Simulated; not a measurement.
# Si(SH)H3 (SiH₄S): a few dozen steps of dynamics

Aim: follow Si(SH)H3 (SiH₄S) for 20 steps with a Nosé-Hoover thermostat (700 K) and see how far bonds stretch and how energy moves between motion and potential.

Method: PBE/def2-SVP with D4 dispersion; program: unnamed code, Gaussian basis.

### 1 The geometry

The structure was relaxed beforehand with PBE-D4/def2-TZVP.

6 atoms, charge 0, spin multiplicity 1.

Atoms are counted from 1 here; the program's logs count them from 0.

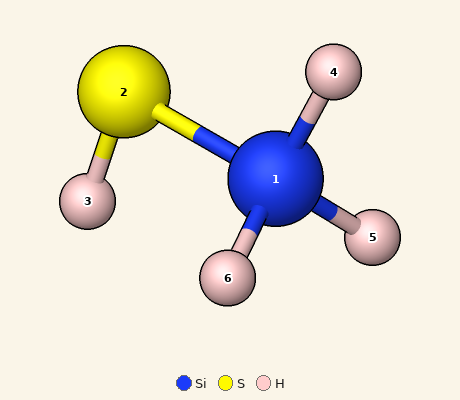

The structure; silicon blue, sulfur yellow, hydrogen pink; atoms are numbered from 1 in the order of the file.

As a file:

```xyz
6

Si    0.18690   -0.01210   -0.49440
S     0.27865    0.03193    1.65301
H    -1.06658    0.04617    1.81116
H     1.61421   -0.02487   -0.92653
H    -0.50372    1.19463   -1.04481
H    -0.50947   -1.23577   -0.99843
```

### 2 Dynamics

Input file in.yaml:

```yaml
crystal:
  periodic: [false, false, false]
  atoms:
    - {symbol: Si, position_ang: [0.186901, -0.012098, -0.494400]}
    - {symbol: S, position_ang: [0.278647, 0.031930, 1.653015]}
    - {symbol: H, position_ang: [-1.066577, 0.046172, 1.811158]}
    - {symbol: H, position_ang: [1.614215, -0.024874, -0.926527]}
    - {symbol: H, position_ang: [-0.503719, 1.194635, -1.044811]}
    - {symbol: H, position_ang: [-0.509467, -1.235765, -0.998435]}
basis:
  gaussian: {orbitals: def2-SVP}
hamiltonian: {xc: {name: PBE}, dispersion: d4}
md: {timestep: 2 fs, n_steps: 20, ensemble: nvt_nose_hoover, temperature: 700, initial_velocities: maxwell_boltzmann, seed: 751}
scf: {omitted_lower_state_checks: [starts]}
```

Started as:

```sh
dft run in.yaml --threads 2 --pin off --events-out ev --progress --plain --max-ram 4352MiB
```

Output:

```text
Functional definition: PBE
  name "PBE"
  cite "Perdew, Burke & Ernzerhof, Phys. Rev. Lett. 77, 3865 (1996) doi:10.1103/PhysRevLett.77.3865"
  parent pbe
  parameter kappa = 0.804
  parameter beta = 0.06672455060314922
  exchange = pbe_x(kappa = kappa, mu = beta*pi^2/3)
  correlation = pbe_c(beta = beta)
these checks for a lower state are left out or cut short: starts
633 factors; their error is unknown
mean field evaluation 1: about -18762.9372 eV, gradient 1.4e1 eV
mean field evaluation 2: about -18763.4062 eV, gradient 9.0e0 eV
mean field evaluation 4: about -18763.6382 eV, gradient 6.4e-1 eV
mean field evaluation 8: about -18763.5900 eV, gradient 8.3e-2 eV
mean field -18763.58999778 eV, -689.5492140003 hartree, gradient 2.2e-5 eV, S^2 0.000000; 0 other end points of the search recorded, 0 dependent functions left out
the calculation of the forces begins
reference -18763.59002550 eV, -689.5492150192 hartree; 17, 17 occupied and 39, 39 virtual orbitals, 633 factors
md step     0: t =     0.00 fs  T =   700.0 K  F+E_penalty+E_count = -18763.68670080 eV  E_kin = 0.361928 eV  conserved = -18763.32477280 eV  (21 SCF iters)
these checks for a lower state are left out or cut short: starts, cluster_reference, orbital_swaps, neighbouring_geometries, increment
633 factors; their error is unknown
mean field evaluation 16: about -18763.4849 eV, gradient 4.7e0 eV
mean field -18763.47740763 eV, -689.5450763886 hartree, gradient 9.9e-6 eV, S^2 0.000000; 0 other end points of the search recorded, 0 dependent functions left out
the calculation of the forces begins
reference -18763.47743494 eV, -689.5450773923 hartree; 17, 17 occupied and 39, 39 virtual orbitals, 633 factors
md step     1: t =     2.00 fs  T =   524.1 K  F+E_penalty+E_count = -18763.57447592 eV  E_kin = 0.270959 eV  conserved = -18763.30352369 eV  (26 SCF iters, 5 dispersion substeps)
these checks for a lower state are left out or cut short: starts, cluster_reference, orbital_swaps, neighbouring_geometries, increment
633 factors; their error is unknown
mean field -18763.35224043 eV, -689.5404765788 hartree, gradient 6.2e-6 eV, S^2 0.000000; 0 other end points of the search recorded, 0 dependent functions left out
the calculation of the forces begins
reference -18763.35226753 eV, -689.5404775749 hartree; 17, 17 occupied and 39, 39 virtual orbitals, 633 factors
md step     2: t =     4.00 fs  T =   305.7 K  F+E_penalty+E_count = -18763.44964795 eV  E_kin = 0.158068 eV  conserved = -18763.29163150 eV  (26 SCF iters, 5 dispersion substeps)
these checks for a lower state are left out or cut short: starts, cluster_reference, orbital_swaps, neighbouring_geometries, increment
633 factors; their error is unknown
mean field evaluation 32: about -18763.3948 eV, gradient 8.4e-2 eV
mean field -18763.39486333 eV, -689.5420429414 hartree, gradient 6.1e-6 eV, S^2 0.000000; 0 other end points of the search recorded, 0 dependent functions left out
the calculation of the forces begins
reference -18763.39489049 eV, -689.5420439396 hartree; 17, 17 occupied and 39, 39 virtual orbitals, 633 factors
md step     3: t =     6.00 fs  T =   360.4 K  F+E_penalty+E_count = -18763.49240585 eV  E_kin = 0.186339 eV  conserved = -18763.30623119 eV  (26 SCF iters, 5 dispersion substeps)
these checks for a lower state are left out or cut short: starts, cluster_reference, orbital_swaps, neighbouring_geometries, increment
633 factors; their error is unknown
mean field -18763.39433010 eV, -689.5420233457 hartree, gradient 7.0e-6 eV, S^2 0.000000; 0 other end points of the search recorded, 0 dependent functions left out
the calculation of the forces begins
reference -18763.39435752 eV, -689.5420243535 hartree; 17, 17 occupied and 39, 39 virtual orbitals, 633 factors
md step     4: t =     8.00 fs  T =   337.6 K  F+E_penalty+E_count = -18763.49183691 eV  E_kin = 0.174546 eV  conserved = -18763.31764317 eV  (26 SCF iters, 5 dispersion substeps)
these checks for a lower state are left out or cut short: starts, cluster_reference, orbital_swaps, neighbouring_geometries, increment
633 factors; their error is unknown
mean field -18763.26683450 eV, -689.5373379687 hartree, gradient 2.1e-5 eV, S^2 0.000000; 0 other end points of the search recorded, 0 dependent functions left out
the calculation of the forces begins
reference -18763.26686204 eV, -689.5373389807 hartree; 17, 17 occupied and 39, 39 virtual orbitals, 633 factors
md step     5: t =    10.00 fs  T =   155.0 K  F+E_penalty+E_count = -18763.36431320 eV  E_kin = 0.080125 eV  conserved = -18763.28472334 eV  (24 SCF iters, 5 dispersion substeps)
these checks for a lower state are left out or cut short: starts, cluster_reference, orbital_swaps, neighbouring_geometries, increment
633 factors; their error is unknown
mean field -18763.35488968 eV, -689.5405739372 hartree, gradient 2.3e-5 eV, S^2 0.000000; 0 other end points of the search recorded, 0 dependent functions left out
the calculation of the forces begins
reference -18763.35491714 eV, -689.5405749462 hartree; 17, 17 occupied and 39, 39 virtual orbitals, 633 factors
md step     6: t =    12.00 fs  T =   275.4 K  F+E_penalty+E_count = -18763.45233054 eV  E_kin = 0.142386 eV  conserved = -18763.31071378 eV  (25 SCF iters, 5 dispersion substeps)
these checks for a lower state are left out or cut short: starts, cluster_reference, orbital_swaps, neighbouring_geometries, increment
633 factors; their error is unknown
mean field evaluation 64: about -18763.4000 eV, gradient 8.3e-6 eV
mean field -18763.40004192 eV, -689.5422332512 hartree, gradient 8.3e-6 eV, S^2 0.000000; 0 other end points of the search recorded, 0 dependent functions left out
the calculation of the forces begins
reference -18763.40006914 eV, -689.5422342514 hartree; 17, 17 occupied and 39, 39 virtual orbitals, 633 factors
md step     7: t =    14.00 fs  T =   370.7 K  F+E_penalty+E_count = -18763.49730761 eV  E_kin = 0.191669 eV  conserved = -18763.30683835 eV  (26 SCF iters, 5 dispersion substeps)
these checks for a lower state are left out or cut short: starts, cluster_reference, orbital_swaps, neighbouring_geometries, increment
633 factors; their error is unknown
mean field -18763.39427842 eV, -689.5420214464 hartree, gradient 2.6e-5 eV, S^2 0.000000; 0 other end points of the search recorded, 0 dependent functions left out
the calculation of the forces begins
reference -18763.39430557 eV, -689.5420224441 hartree; 17, 17 occupied and 39, 39 virtual orbitals, 633 factors
md step     8: t =    16.00 fs  T =   374.1 K  F+E_penalty+E_count = -18763.49128400 eV  E_kin = 0.193450 eV  conserved = -18763.29960339 eV  (25 SCF iters, 5 dispersion substeps)
these checks for a lower state are left out or cut short: starts, cluster_reference, orbital_swaps, neighbouring_geometries, increment
633 factors; their error is unknown
mean field -18763.44227099 eV, -689.5437851409 hartree, gradient 7.2e-6 eV, S^2 0.000000; 0 other end points of the search recorded, 0 dependent functions left out
the calculation of the forces begins
reference -18763.44229844 eV, -689.5437861497 hartree; 17, 17 occupied and 39, 39 virtual orbitals, 633 factors
md step     9: t =    18.00 fs  T =   461.0 K  F+E_penalty+E_count = -18763.53901965 eV  E_kin = 0.238351 eV  conserved = -18763.30315833 eV  (26 SCF iters, 5 dispersion substeps)
these checks for a lower state are left out or cut short: starts, cluster_reference, orbital_swaps, neighbouring_geometries, increment
633 factors; their error is unknown
mean field -18763.47511289 eV, -689.5449920585 hartree, gradient 9.3e-6 eV, S^2 0.000000; 0 other end points of the search recorded, 0 dependent functions left out
the calculation of the forces begins
reference -18763.47514084 eV, -689.5449930855 hartree; 17, 17 occupied and 39, 39 virtual orbitals, 633 factors
md step    10: t =    20.00 fs  T =   499.1 K  F+E_penalty+E_count = -18763.57152090 eV  E_kin = 0.258037 eV  conserved = -18763.31687357 eV  (26 SCF iters, 5 dispersion substeps)
these checks for a lower state are left out or cut short: starts, cluster_reference, orbital_swaps, neighbouring_geometries, increment
633 factors; their error is unknown
mean field -18763.37655806 eV, -689.5413702353 hartree, gradient 8.7e-6 eV, S^2 0.000000; 0 other end points of the search recorded, 0 dependent functions left out
the calculation of the forces begins
reference -18763.37658617 eV, -689.5413712682 hartree; 17, 17 occupied and 39, 39 virtual orbitals, 633 factors
md step    11: t =    22.00 fs  T =   364.9 K  F+E_penalty+E_count = -18763.47250667 eV  E_kin = 0.188686 eV  conserved = -18763.28807612 eV  (25 SCF iters, 5 dispersion substeps)
these checks for a lower state are left out or cut short: starts, cluster_reference, orbital_swaps, neighbouring_geometries, increment
633 factors; their error is unknown
mean field evaluation 96: about -18763.4358 eV, gradient 2.5e-5 eV
mean field -18763.43575457 eV, -689.5435456668 hartree, gradient 8.3e-6 eV, S^2 0.000000; 0 other end points of the search recorded, 0 dependent functions left out
the calculation of the forces begins
reference -18763.43578269 eV, -689.5435467003 hartree; 17, 17 occupied and 39, 39 virtual orbitals, 633 factors
md step    12: t =    24.00 fs  T =   422.7 K  F+E_penalty+E_count = -18763.53143149 eV  E_kin = 0.218558 eV  conserved = -18763.31799826 eV  (25 SCF iters, 5 dispersion substeps)
these checks for a lower state are left out or cut short: starts, cluster_reference, orbital_swaps, neighbouring_geometries, increment
633 factors; their error is unknown
mean field -18763.36554214 eV, -689.5409654078 hartree, gradient 1.2e-5 eV, S^2 0.000000; 0 other end points of the search recorded, 0 dependent functions left out
the calculation of the forces begins
reference -18763.36557010 eV, -689.5409664352 hartree; 17, 17 occupied and 39, 39 virtual orbitals, 633 factors
md step    13: t =    26.00 fs  T =   313.8 K  F+E_penalty+E_count = -18763.46114282 eV  E_kin = 0.162235 eV  conserved = -18763.30491058 eV  (25 SCF iters, 5 dispersion substeps)
these checks for a lower state are left out or cut short: starts, cluster_reference, orbital_swaps, neighbouring_geometries, increment
633 factors; their error is unknown
mean field -18763.27186270 eV, -689.5375227519 hartree, gradient 9.1e-6 eV, S^2 0.000000; 0 other end points of the search recorded, 0 dependent functions left out
the calculation of the forces begins
reference -18763.27189049 eV, -689.5375237732 hartree; 17, 17 occupied and 39, 39 virtual orbitals, 633 factors
md step    14: t =    28.00 fs  T =   163.6 K  F+E_penalty+E_count = -18763.36741870 eV  E_kin = 0.084583 eV  conserved = -18763.28946221 eV  (26 SCF iters, 5 dispersion substeps)
these checks for a lower state are left out or cut short: starts, cluster_reference, orbital_swaps, neighbouring_geometries, increment
633 factors; their error is unknown
mean field -18763.37236023 eV, -689.5412159678 hartree, gradient 7.5e-6 eV, S^2 0.000000; 0 other end points of the search recorded, 0 dependent functions left out
the calculation of the forces begins
reference -18763.37238811 eV, -689.5412169923 hartree; 17, 17 occupied and 39, 39 virtual orbitals, 633 factors
md step    15: t =    30.00 fs  T =   331.4 K  F+E_penalty+E_count = -18763.46789573 eV  E_kin = 0.171352 eV  conserved = -18763.30390386 eV  (26 SCF iters, 5 dispersion substeps)
these checks for a lower state are left out or cut short: starts, cluster_reference, orbital_swaps, neighbouring_geometries, increment
633 factors; their error is unknown
mean field -18763.46286908 eV, -689.5445421066 hartree, gradient 1.0e-5 eV, S^2 0.000000; 0 other end points of the search recorded, 0 dependent functions left out
the calculation of the forces begins
reference -18763.46289724 eV, -689.5445431416 hartree; 17, 17 occupied and 39, 39 virtual orbitals, 633 factors
these checks for a lower state are left out or cut short: starts
633 factors; their error is unknown
mean field evaluation 128: about -18763.5122 eV, gradient 8.0e-2 eV
mean field -18763.46286908 eV, -689.5445421066 hartree, gradient 1.0e-5 eV, S^2 0.000000; 0 other end points of the search recorded, 0 dependent functions left out
the calculation of the forces begins
reference -18763.46289724 eV, -689.5445431416 hartree; 17, 17 occupied and 39, 39 virtual orbitals, 633 factors
md step    16: t =    32.00 fs  T =   478.5 K  F+E_penalty+E_count = -18763.55847512 eV  E_kin = 0.247387 eV  conserved = -18763.31973973 eV  (10 SCF iters, 5 dispersion substeps)
these checks for a lower state are left out or cut short: starts, cluster_reference, orbital_swaps, neighbouring_geometries, increment
633 factors; their error is unknown
mean field -18763.36218540 eV, -689.5408420498 hartree, gradient 8.8e-6 eV, S^2 0.000000; 0 other end points of the search recorded, 0 dependent functions left out
the calculation of the forces begins
reference -18763.36221359 eV, -689.5408430856 hartree; 17, 17 occupied and 39, 39 virtual orbitals, 633 factors
md step    17: t =    34.00 fs  T =   347.3 K  F+E_penalty+E_count = -18763.45798522 eV  E_kin = 0.179563 eV  conserved = -18763.28845411 eV  (25 SCF iters, 5 dispersion substeps)
these checks for a lower state are left out or cut short: starts, cluster_reference, orbital_swaps, neighbouring_geometries, increment
633 factors; their error is unknown
mean field -18763.43617015 eV, -689.5435609390 hartree, gradient 6.5e-6 eV, S^2 0.000000; 0 other end points of the search recorded, 0 dependent functions left out
the calculation of the forces begins
reference -18763.43619829 eV, -689.5435619732 hartree; 17, 17 occupied and 39, 39 virtual orbitals, 633 factors
md step    18: t =    36.00 fs  T =   449.8 K  F+E_penalty+E_count = -18763.53221845 eV  E_kin = 0.232563 eV  conserved = -18763.31111064 eV  (26 SCF iters, 5 dispersion substeps)
these checks for a lower state are left out or cut short: starts, cluster_reference, orbital_swaps, neighbouring_geometries, increment
633 factors; their error is unknown
mean field -18763.46778116 eV, -689.5447226223 hartree, gradient 9.5e-6 eV, S^2 0.000000; 0 other end points of the search recorded, 0 dependent functions left out
the calculation of the forces begins
reference -18763.46780899 eV, -689.5447236451 hartree; 17, 17 occupied and 39, 39 virtual orbitals, 633 factors
md step    19: t =    38.00 fs  T =   507.2 K  F+E_penalty+E_count = -18763.56408769 eV  E_kin = 0.262230 eV  conserved = -18763.31510293 eV  (26 SCF iters, 5 dispersion substeps)
these checks for a lower state are left out or cut short: starts, cluster_reference, orbital_swaps, neighbouring_geometries, increment
633 factors; their error is unknown
mean field -18763.33243302 eV, -689.5397486699 hartree, gradient 6.2e-6 eV, S^2 0.000000; 0 other end points of the search recorded, 0 dependent functions left out
the calculation of the forces begins
reference -18763.33246042 eV, -689.5397496768 hartree; 17, 17 occupied and 39, 39 virtual orbitals, 633 factors
these checks for a lower state are left out or cut short: starts
633 factors; their error is unknown
mean field -18763.33243302 eV, -689.5397486699 hartree, gradient 6.1e-6 eV, S^2 0.000000; 0 other end points of the search recorded, 0 dependent functions left out
the calculation of the forces begins
reference -18763.33246042 eV, -689.5397496768 hartree; 17, 17 occupied and 39, 39 virtual orbitals, 633 factors
md step    20: t =    40.00 fs  T =   282.5 K  F+E_penalty+E_count = -18763.42907066 eV  E_kin = 0.146068 eV  conserved = -18763.29778266 eV  (11 SCF iters, 5 dispersion substeps)
Total energy: -18763.42909805 eV, -689.5433010445 hartree
Atom 0 at     0.192582    -0.000055    -0.522078 Å, force    -0.929673    -1.024157     0.801065 eV/Å
Atom 1 at     0.275125     0.001547     1.674411 Å, force    -1.592308     1.372311    -0.046697 eV/Å
Atom 2 at    -0.960194     0.769484     1.792661 Å, force     1.575762    -1.022482    -0.098278 eV/Å
Atom 3 at     1.570450     0.219307    -0.990314 Å, force     0.434840    -0.067513    -0.344342 eV/Å
Atom 4 at    -0.740302     1.043641    -1.080581 Å, force     0.082212    -0.023298     0.079283 eV/Å
Atom 5 at    -0.381746    -1.421451    -0.789732 Å, force     0.429167     0.765139    -0.391032 eV/Å
Dipole moment:    -0.145645     0.129843    -0.209203 e Å
Checks for a lower state left out: starts
```

Run time: 23 s. Hardware: 2 threads of Intel Xeon at 2.50GHz, shared host.

### 3 The trajectory

Every 1 steps, with energies from the start:

| time (fs) | T (K) | potential (meV) | conserved (meV) | S2–H3 (Å) |
| --- | --- | --- | --- | --- |
| 0.0 | 700 | 0.0 | 0.00 | 1.355 |
| 2.0 | 524 | 112.2 | 21.25 | 1.440 |
| 4.0 | 306 | 237.1 | 33.14 | 1.465 |
| 6.0 | 360 | 194.3 | 18.54 | 1.417 |
| 8.0 | 338 | 194.9 | 7.13 | 1.324 |
| 10.0 | 155 | 322.4 | 40.05 | 1.275 |
| 12.0 | 275 | 234.4 | 14.06 | 1.335 |
| 14.0 | 371 | 189.4 | 17.93 | 1.425 |
| 16.0 | 374 | 195.4 | 25.17 | 1.465 |
| 18.0 | 461 | 147.7 | 21.62 | 1.429 |
| 20.0 | 499 | 115.2 | 7.90 | 1.340 |
| 22.0 | 365 | 214.2 | 36.70 | 1.275 |
| 24.0 | 423 | 155.3 | 6.78 | 1.320 |
| 26.0 | 314 | 225.6 | 19.86 | 1.412 |
| 28.0 | 164 | 319.3 | 35.31 | 1.463 |
| 30.0 | 331 | 218.8 | 20.87 | 1.438 |
| 32.0 | 478 | 128.2 | 5.03 | 1.354 |
| 34.0 | 347 | 228.7 | 36.32 | 1.278 |
| 36.0 | 450 | 154.5 | 13.66 | 1.306 |
| 38.0 | 507 | 122.6 | 9.67 | 1.399 |
| 40.0 | 283 | 257.6 | 26.99 | 1.459 |

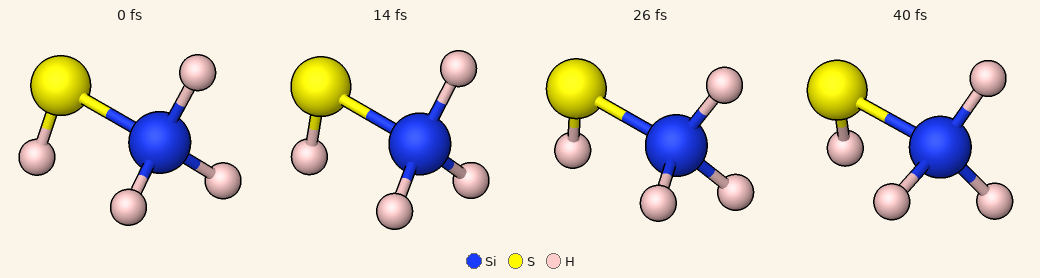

Four frames; sticks are those of the first frame.

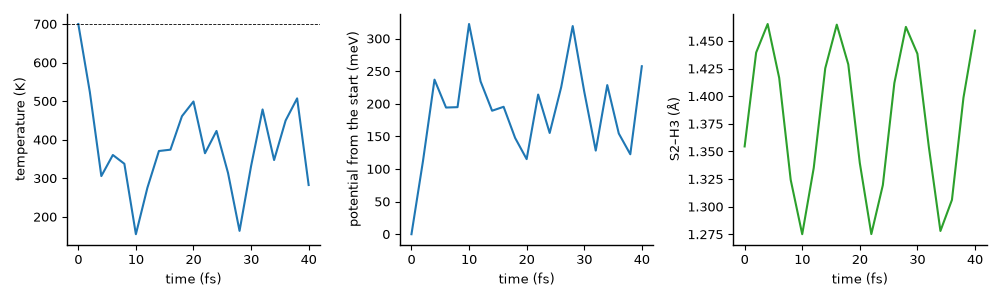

Temperature (the set value dashed), potential energy and the bond that swings most.

Positions (Å) and forces (eV/Å) at 40.0 fs:

```xyz
6

Si    0.193    0.000   -0.522   -0.930   -1.024    0.801
S     0.275    0.002    1.674   -1.592    1.372   -0.047
H    -0.960    0.769    1.793    1.576   -1.022   -0.098
H     1.570    0.219   -0.990    0.435   -0.068   -0.344
H    -0.740    1.044   -1.081    0.082   -0.023    0.079
H    -0.382   -1.421   -0.790    0.429    0.765   -0.391
```

### 4 What came out

| quantity | value |
| --- | --- |
| length | 20 steps of 2.0 fs |
| temperature, first and last frame | 700, 283 K |
| temperature, second half | mean 378 K, from 164 to 507 K |
| swing of the potential | 322 meV |
| largest change of the conserved energy | 40.05 meV |
| range of S2–H3 | 1.275 to 1.465 Å |

The temperature starts at 700 K and ranges from 155 to 700 K; in so small a system it swings widely. The conserved energy moves by 40.05 meV, 12.4 % of the potential's swing: the step is long for the fastest motion. S2–H3 swings most, by 0.19 Å; no bond breaks. A run of 40 fs gives no averages.
